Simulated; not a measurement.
# Energy cuts through the bands of monolayer Hf₃Te₂

A single sheet of Hf₃Te₂, cut from the crystal (space group I4/mmm), with relaxed atoms (a = 3.626 Å in the plane). On the left, the states along lines of the zone; on the right, cuts at fixed wave vector, each scaled to its own maximum. Calculated with the PBEsol functional (a plane-wave cutoff of 420 eV and 10 × 10 × 1 k-points). Zero is the Fermi level.

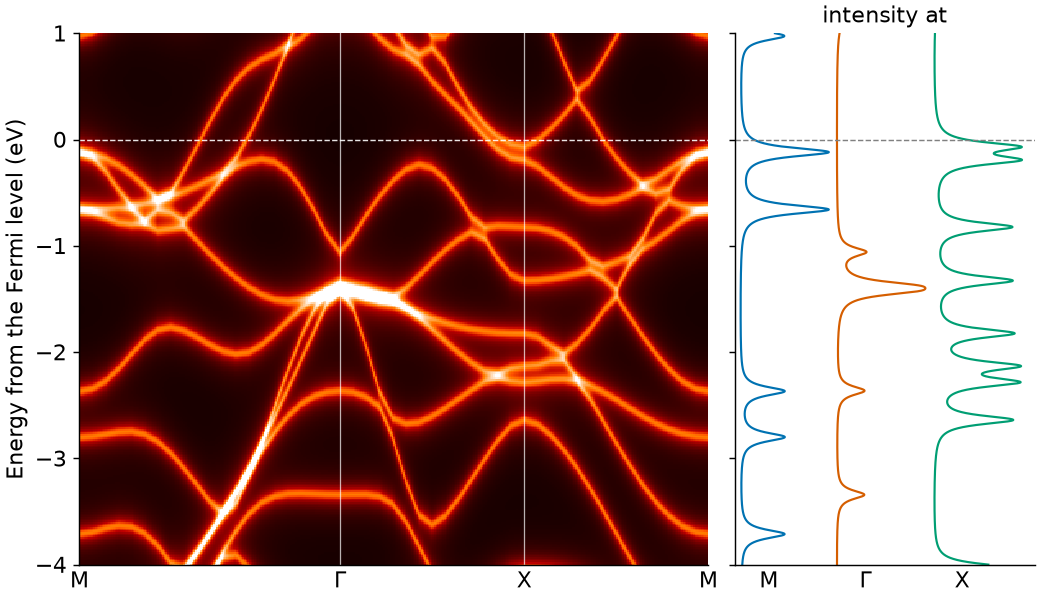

Bands cross the Fermi level on this path, so the sheet is a metal in this calculation. Read downwards, the filled peaks at M begin at −0.12 and −0.66 eV.

For this picture levels are drawn 100 meV wide (full width at half height), and joined by number between the computed points, so a crossing can look like a narrow gap; bright means much weight. Intensities here are pure spectral weight; light polarisation and matrix elements would change them. Photoemission itself sees only the part below zero. Whether Hf₃Te₂ takes this crystal structure at room conditions isn't tested here. The run has no spin–orbit coupling, which matters for Hf and Te.

Cost of the run (SCF, states at listed k-points, fields at the nuclei and DOS, PBEsol, Hf3Te2, 5 atoms, k-mesh 10×10×1, cutoff 420 eV): 5.7 s of wall time on 4 threads of AMD EPYC 9B45 (Zen 5), shared host.
